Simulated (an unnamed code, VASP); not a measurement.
# CePd3: VASP beside the unnamed code

Wanted: the spread between two codes on one cell, functional and k mesh. The cell comes out of the VASP series on this material, whose earlier steps may have relaxed, scaled or displaced it; both programs get it as it stands.

Main program and level: unnamed code; plane waves, with VASP 6.6.1 beside it; relaxation of cell and atoms at r2SCAN.

In doubt: a part-filled 4f shell, where there is one, can sit in one of many states, so energies may not be the lowest and differences between runs may mislead; derivatives with an open 4f shell can jump between states, which bears on forces and vibrations.

## (1) The starting structure

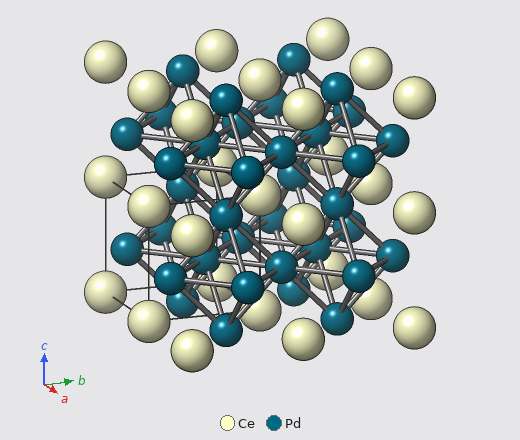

The starting structure, seen slightly off an axis (cerium light yellow, palladium blue). 2×2×2 cells are drawn. Some periodic images of atoms are drawn too.

Structure file:

```cif
data_structure
_symmetry_space_group_name_H-M 'P 1'
_symmetry_Int_Tables_number 1
_cell_length_a 4.1337
_cell_length_b 4.1337
_cell_length_c 4.1337
_cell_angle_alpha 90.000
_cell_angle_beta 90.000
_cell_angle_gamma 90.000
_cell_volume 70.64
loop_
_atom_site_label
_atom_site_type_symbol
_atom_site_fract_x
_atom_site_fract_y
_atom_site_fract_z
_atom_site_occupancy
Ce1 Ce 0.00000 0.00000 0.00000 1
Pd2 Pd 0.50000 0.50000 0.00000 1
Pd3 Pd 0.00000 0.50000 0.50000 1
Pd4 Pd 0.50000 0.00000 0.50000 1
```

## (2) the unnamed code: relaxation of cell and atoms, r2SCAN

The unnamed code runs on its default PAW (the set named soft_2) files.

The relaxed volume is the usual yardstick between codes: its relative difference is about their pressure difference at one cell divided by the bulk modulus.

input.yaml

```yaml
crystal:
  lattice:
    - [4.1337134335, 0.0, 0.0]
    - [0.0, 4.1337134335, 0.0]
    - [0.0, 0.0, 4.1337134335]
  atoms:
    - { symbol: Ce, position: [0.0, 0.0, 0.0], spin: 1.0 }
    - { symbol: Pd, position: [0.5, 0.5, 0.0] }
    - { symbol: Pd, position: [0.0, 0.5, 0.5] }
    - { symbol: Pd, position: [0.5, 0.0, 0.5] }
hamiltonian:
  xc: r2scan
  pseudopotentials: { kind: paw }
magnetization:
  spin_polarized: true
kpoints:
  mp_grid: { grid: [8, 8, 8] }
scf:
  occupations: { method: methfessel_paxton, width: 0.15 }
relax:
  f_tol: 0.01
  max_steps: 60
  cell: { stress_tol: 0.05 }
output:
  forces: true
  stress: true
```

Started as:

```console
dft run input.yaml --threads 4 --pin off --max-ram 9216MiB --backend cpu --events-out ev --progress --plain --runs-dir out
```

Numbers of over 12 decimals in the logs are rounded to 6 here.

The log of the run:

```text
band count auto-derived: 43 (N_el = 66.0; filled up to band 33; 41 by the electrons, moments and atoms)
Engine: dft, aarch64-unknown-linux-gnu
Pseudopotentials: kind: paw
Pseudopotential: Ce, paw, valence charge 12, recommended cutoff 500 eV (meta_gga), Ce.paw
Pseudopotential: Pd, paw, valence charge 18, recommended cutoff 500 eV (meta_gga), Pd.paw
Functional definition: r2SCAN
  parameter k0 = 0.174
  parameter k1 = 0.065
  parameter a1 = 4.9479
  exchange = r2scan_x(k0 = k0, k1 = k1, a1 = a1)
  correlation = r2scan_c
Crystal: 4 atoms, lattice volume = 70.635 Å³
Basis set: ecut = 500 eV, 1791 PW (Γ), exchange–correlation on 128×128×128 points (64 copies of the dense FFT grid, shifted against one another)
Bands: 43, of which v1, the nominal top of the filled ones, is band 33 counted from 1 (32 counted from 0)
Symmetry: 48 space group operations
Space group: Pm-3m (ITA 221), of the structure as read, at distance tolerance 4.1e-5 Å
Magnetic group: BNS 221.92 (UNI 1594), of the structure as read, at distance tolerance 4.1e-5 Å
k-points: 35 of 512
Non-local potential: Ce, projectors of the file, l = 0: 3, l = 1: 2, l = 2: 2, l = 3: 3
Non-local potential: Pd, projectors of the file, l = 0: 2, l = 1: 2, l = 2: 2, l = 3: 1
PAW form: soft (Blöchl's): semilocal exchange-correlation on the pseudo side does not see the compensation charge
PAW frozen core: Ce, regenerated for the run's functional (the file was generated under x = pbe(κ = 0.804, μ = 0.219515), c = pbe(β = 0.066725))
PAW frozen core: Pd, regenerated for the run's functional (the file was generated under x = pbe(κ = 0.804, μ = 0.219515), c = pbe(β = 0.066725))
PAW one-centre angular grid: Ce, 2702 points (default); XC on 160 Gauss nodes
PAW one-centre angular grid: Pd, 590 points (default); XC on 160 Gauss nodes
Initial density: superposition of atomic densities (chi_scale 0.1, normalization cell, long waves kept (reshape's long-wave potential 0.00 eV rms))
Starting moments: Σ|m| = 1 μB on 1 of 4 sites
Initial wavefunctions: pseudopotential atomic-orbital guess
Functional: x = r2scan, c = r2scan; τ floored in thin density (d = 2e-4 eV/Å³)
SCF iter   1: F=—  HF=-27559.048508 eV  |F-HF|=—  |Δ(HF+E_count)|=         —  Δρ=1.29e-1 (↑1.29e-1 ↓1.27e-1)  dr2=5.19e1  dr2_τ=3.35e-1  dr2_m=3.98e-1  M=0.068 μB ∫|m|=0.367 μB  β_m=0.33  ethr=3.10e-3  ⟨swp⟩=5.0  Hψ=10316  notcnv=0
Mixer restart at iter 1: flushing history
preconditioner: auto → Kerker (q_TF=auto, 2.698 Å⁻¹)  [metal: Δε(μ)=0.059 eV  Ē_g=6.927 eV  σ=0.150 eV  W_gap=0.22  n_scr=26 (ndim 8)  ℏωp=27.9 eV  f_vac=0.002  D(μ)=1.13/eV (n_scr^D=6)]
spin=Collinear: Kerker preconditioning applied to the charge; magnetization (m = ρ↑ − ρ↓) channel mixes plain (no charge-response kernel on spin).
SCF iter   2: F=—  HF=-27550.829731 eV  |F-HF|=—  |Δ(HF+E_count)|=    8.22e0  Δρ=6.02e-2 (↑5.68e-2 ↓6.02e-2)  dr2=7.89e0  dr2_τ=1.56e-1  dr2_m=1.42e-1  M=0.190 μB ∫|m|=0.400 μB  β_m=0.74  ethr=3.10e-3  ⟨swp⟩=3.0  Hψ=7401  notcnv=0  defer=90  κ⁻¹=1.0e0(r=1)
SCF iter   3: F=—  HF=-27550.217070 eV  |F-HF|=—  |Δ(HF+E_count)|=   6.13e-1  Δρ=2.72e-2 (↑2.66e-2 ↓2.72e-2)  dr2=1.08e0  dr2_τ=2.57e-2  dr2_m=7.81e-3  M=0.209 μB ∫|m|=0.350 μB  β_m=1.00  ethr=3.10e-3  ⟨swp⟩=3.4  Hψ=6173  notcnv=0  defer=30  κ⁻¹=2.4e-2(r=2)
SCF iter   4: F=—  HF=-27550.166978 eV  |F-HF|=—  |Δ(HF+E_count)|=   5.01e-2  Δρ=1.44e-2 (↑1.36e-2 ↓1.44e-2)  dr2=2.35e-1  dr2_τ=1.18e-2  dr2_m=5.39e-4  M=0.225 μB ∫|m|=0.327 μB  β_m=0.73  ethr=1.63e-3  ⟨swp⟩=3.5  Hψ=5396  notcnv=0  defer=22  κ⁻¹=4.1e-3(r=3)
SCF iter   5: F=—  HF=-27550.292347 eV  |F-HF|=—  |Δ(HF+E_count)|=         —  Δρ=2.68e-2 (↑2.41e-2 ↓2.68e-2)  dr2=2.81e-2  dr2_τ=1.45e-3  dr2_m=4.10e-1  M=-0.256 μB ∫|m|=0.322 μB  β_m=1.00  ethr=3.56e-4  ⟨swp⟩=2.4  Hψ=5380  notcnv=0  defer=14
Mixer restart at iter 5: flushing history
SCF iter   6: F=—  HF=-27550.244933 eV  |F-HF|=—  |Δ(HF+E_count)|=   4.74e-2  Δρ=2.94e-3 (↑1.73e-3 ↓2.94e-3)  dr2=2.27e-2  dr2_τ=2.09e-4  dr2_m=4.79e-4  M=-0.265 μB ∫|m|=0.369 μB  β_m=1.00  ethr=7.58e-5  ⟨swp⟩=2.2  Hψ=5452  notcnv=0  defer=7
SCF iter   7: F=—  HF=-27550.247367 eV  |F-HF|=—  |Δ(HF+E_count)|=   2.43e-3  Δρ=2.28e-3 (↑1.32e-3 ↓2.28e-3)  dr2=1.34e-2  dr2_τ=7.00e-5  dr2_m=2.09e-4  M=-0.276 μB ∫|m|=0.388 μB  β_m=1.00  ethr=3.43e-5  ⟨swp⟩=1.5  Hψ=3180  notcnv=0  defer=4  κ⁻¹=1.0e0(r=1)
SCF iter   8: F=—  HF=-27550.252085 eV  |F-HF|=—  |Δ(HF+E_count)|=   4.72e-3  Δρ=1.24e-3 (↑9.78e-4 ↓1.24e-3)  dr2=4.40e-3  dr2_τ=4.40e-5  dr2_m=2.08e-5  M=-0.298 μB ∫|m|=0.422 μB  β_m=1.00  ethr=2.03e-5  ⟨swp⟩=2.0  Hψ=4694  notcnv=0  defer=4  κ⁻¹=5.0e-2(r=2)
SCF iter   9: F=—  HF=-27550.253566 eV  |F-HF|=—  |Δ(HF+E_count)|=   1.48e-3  Δρ=5.52e-4 (↑4.76e-4 ↓5.52e-4)  dr2=1.10e-3  dr2_τ=1.27e-5  dr2_m=2.26e-6  M=-0.317 μB ∫|m|=0.445 μB  β_m=1.00  ethr=6.66e-6  ⟨swp⟩=2.0  Hψ=5000  notcnv=0  defer=4  κ⁻¹=2.0e-2(r=3)
SCF iter  10: F=—  HF=-27550.253487 eV  |F-HF|=—  |Δ(HF+E_count)|=   7.86e-5  Δρ=3.57e-4 (↑3.31e-4 ↓3.57e-4)  dr2=1.94e-4  dr2_τ=3.27e-6  dr2_m=5.90e-7  M=-0.329 μB ∫|m|=0.460 μB  β_m=1.00  ethr=1.67e-6  ⟨swp⟩=2.0  Hψ=5036  notcnv=0  defer=4  κ⁻¹=3.2e-3(r=4)
[...]
SCF iter  33: F=—  HF=-27550.245403 eV  |F-HF|=—  |Δ(HF+E_count)|=   8.07e-6  S|Δr|=    0.00e0  Δρ=1.67e-5 (↑1.25e-5 ↓1.67e-5)  dr2=4.56e-7  dr2_τ=2.90e-9  dr2_m=3.48e-8  M=-0.656 μB ∫|m|=0.747 μB  β_m=1.20  ethr=2.02e-9  ⟨swp⟩=3.0  Hψ=5562  notcnv=0  κ⁻¹=8.5e-5(r=5)
SCF iter  34: F=—  HF=-27550.245404 eV  |F-HF|=—  |Δ(HF+E_count)|=   3.98e-7  S|Δr|=    0.00e0  Δρ=1.14e-5 (↑7.50e-6 ↓1.14e-5)  dr2=2.06e-7  dr2_τ=1.51e-9  dr2_m=9.07e-9  M=-0.656 μB ∫|m|=0.747 μB  β_m=1.20  ethr=6.90e-10  ⟨swp⟩=2.0  Hψ=3699  notcnv=0  κ⁻¹=5.3e-5(r=6)
iter 35 did not close the SCF: its close was put off for a magnetic moment that had not settled (scf_convergence_deferred on its scf_iter line)
SCF iter  35: F=-27550.245404 eV  HF=-27550.245404 eV  |F-HF|=3.11e-8  |Δ(HF+E_count)|=   3.96e-7  S|Δr|=    0.00e0  Δρ=5.45e-6 (↑4.30e-6 ↓5.45e-6)  dr2=4.78e-8  dr2_τ=3.85e-10  dr2_m=4.32e-9  M=-0.656 μB ∫|m|=0.747 μB  β_m=1.20  ethr=1.52e-10  ⟨swp⟩=3.0  Hψ=10668  notcnv=0  κ⁻¹=2.0e-5(r=7)
SCF iter  36: F=-27550.245404 eV  HF=-27550.245404 eV  |F-HF|=2.47e-8  |Δ(HF+E_count)|=   2.74e-8  S|Δr|=    0.00e0  Δρ=2.71e-6 (↑1.97e-6 ↓2.71e-6)  dr2=1.09e-8  dr2_τ=1.21e-10  dr2_m=1.16e-9  M=-0.656 μB ∫|m|=0.747 μB  ethr=7.24e-11  ⟨swp⟩=3.0  Hψ=9912  notcnv=0
SCF 1 converged in 36 iterations: F = -27550.245404 eV  dr2 = 1.09e-8
  greatest PAW one-centre occupation: 1.003 electrons in one spin orbital (limit 2), on the Pd atom at site 3 (counted from 0), in its partial waves of l = 0
relax step   1: F+E_penalty+E_count = -27550.24540414 eV  Δ(F+E_penalty+E_count) = +0.000e0 eV  max|allowed force component| = 6.298e-29 eV/Å  Δτ_max = 0.0000 Å  P = +1.140 GPa  Ω = 70.635 Å³  (36 SCF iters, dr2 threshold 1.00e-7 eV, accepted)
[...]
relax step   2: F+E_penalty+E_count = -27550.23820775 eV  Δ(F+E_penalty+E_count) = +7.196e-3 eV  max|allowed force component| = 4.181e-29 eV/Å  Δτ_max = 0.0000 Å  P = -1.919 GPa  Ω = 72.442 Å³  energy of the carried Pulay correction = -2.248e-3 eV  (11 SCF iters, dr2 threshold 4.00e-7 eV, rejected (line search))
[...]
relax step   3: F+E_penalty+E_count = -27550.24679615 eV  Δ(F+E_penalty+E_count) = -1.392e-3 eV  max|allowed force component| = 7.731e-29 eV/Å  Δτ_max = 0.0000 Å  P = -0.051 GPa  Ω = 71.298 Å³  energy of the carried Pulay correction = -8.310e-4 eV  (17 SCF iters, accepted)
[...]
relax step   4: F+E_penalty+E_count = -27550.24683663 eV  Δ(F+E_penalty+E_count) = -4.048e-5 eV  max|allowed force component| = 3.997e-29 eV/Å  Δτ_max = 0.0000 Å  P = -0.001 GPa  Ω = 71.269 Å³  energy of the carried Pulay correction = -7.952e-4 eV  (8 SCF iters, dr2 threshold 6.53e-9 eV, accepted)
[...]
relax step   5: F+E_penalty+E_count = -27550.24770632 eV  Δ(F+E_penalty+E_count) = -8.697e-4 eV  max|allowed force component| = 1.696e-29 eV/Å  Δτ_max = 0.0000 Å  P = +0.006 GPa  Ω = 71.269 Å³  stress off target by 6.45e-3 GPa  SCF on the basis re-selected at this cell (its energy is not comparable with the rows above)  (10 SCF iters)
basis re-selected at this cell: Δ(F+E_penalty+E_count) = -8.697e-4 eV, ΔP = +0.008 GPa vs the last step (what re-selecting the basis moved, of the pressure what is left beyond the Pulay correction that the steps carried, after the strain that the cell walked since its last selection, with what the two solves' SCF thresholds leave and, on support functions, any second-order correction that the steps lacked; it is no m [...]
SCF converged after 10 iterations
Stability not checked: this state was not tested for a lower state beside it, because cold or Methfessel-Paxton smearing, or corrected tetrahedra, fill the levels in a way that the test cannot read (fill_not_monotonic; see scf.lower_state_search)
Magnetization: -0.6735 μB (32.6633 up, 33.3367 down)
Absolute magnetization: 0.7659 μB (∫|ρ↑−ρ↓|, with the PAW one-centre terms)
Spin contamination: 0.0179 ħ² per cell (⟨S²⟩ above its minimum at these occupations)
Per-site moments (μB) at R_I (Å): [(-0.634653, 1.209324), (0.00962365, 1.209324), (0.00962365, 1.209324), (0.00962365, 1.209324)]
Free energy (F): -27550.247706 eV
Harris-Foulkes:  -27550.247706 eV  (|F-HF|=1.09e-11)
Internal energy: -27550.235619 eV  (E = F + TS)
E sigma→0 (E₀):  -27550.244684 eV
Entropy (-TS):   -0.012088 eV (-3.022 meV/atom)
Fermi energy:    18.659119 eV
--- Per-component energies (eV) ---
  E_band       = -512.733935
  E_kinetic    = 1926.454087
  E_local      = -6444.194456  (includes V_loc(G=0)·N_el)
  E_nonlocal   = 604.166303
  E_hartree    = 2656.886834
  E_xc         = -703.789740
  E_vxc        = -981.457885  (∫ρ·V_xc dr)
  E_paw        = -16812.307080  (= ΣΔE_a)
  E_vpaw       = -998.578609  (= ΣTr[D̂ρ^β])
  E_aug_tail   = 0.000321  (compensation charges beyond the density's cutoff)
  E_vtau       = 67.102649  (kinetic-family band-sum trace: ∫τ·v_τ [+ j·A + Jᵃ·Aᵃ] dr)
  E_ewald      = -8776.178005
  E_core_change = -1.273883  (= ΣΔE_core)
  E_smearing   = -0.012088  (= −TS)
  E_closure    = 0.000000  (closes the sum)
  Σ components = -27550.247706   (vs F -27550.247706, Δ=0.00e0)
--- Forces (eV/Å), atoms counted from 1 ---
  atom   1  Ce     0.00000000    -0.00000000     0.00000000
  atom   2  Pd    -0.00000000    -0.00000000    -0.00000000
  atom   3  Pd    -0.00000000     0.00000000     0.00000000
  atom   4  Pd     0.00000000     0.00000000    -0.00000000
  max |Σ_I F_I| component: 1.76e-29 eV/Å
--- Stress (GPa, compression-positive) ---
        0.006453      -0.000000       0.000000
       -0.000000       0.006453       0.000000
        0.000000       0.000000       0.006453
  P = ⅓ Tr σ = 0.0065 GPa (0.065 kbar)
--- Relaxed structure (4 steps of the walk, 3 accepted, 1 SCFs on fresh bases) ---
  F+E_penalty+E_count = -27550.24770632 eV   max|allowed force component| = 1.696e-29 eV/Å   (the final SCF, on the basis selected at the relaxed cell)
  cell:  # Å, volume = 71.2692 Å³
    - [4.146044, 0, 0]
    - [0, 4.146044, 0.0]
    - [0, 0.0, 4.146044]
  atoms:
    - { symbol: Ce, position: [0, 0, 0] }
    - { symbol: Pd, position: [0.5, 0.5, 0] }
    - { symbol: Pd, position: [0, 0.5, 0.5] }
    - { symbol: Pd, position: [0.5, 0, 0.5] }
```

The job ended after 55 s (4 threads of Arm Neoverse V1, shared host; peak memory 0.74 GiB; 3.5 min of CPU time).

(Continued in part 2 of 2.)

[Lines on the potential files, build, host, timing and source positions are cut from VASP's logs without a mark.]

[Logs are printed without paths, hosts, clocks, repeated set-up lines and the standing remarks that a program may print on its own settings, such as how far it seeks lower states.]

[Hosts, paths, dates, database ids (printed as entryN), source tags and the programs' standing remarks are cut or masked in the printed files.]
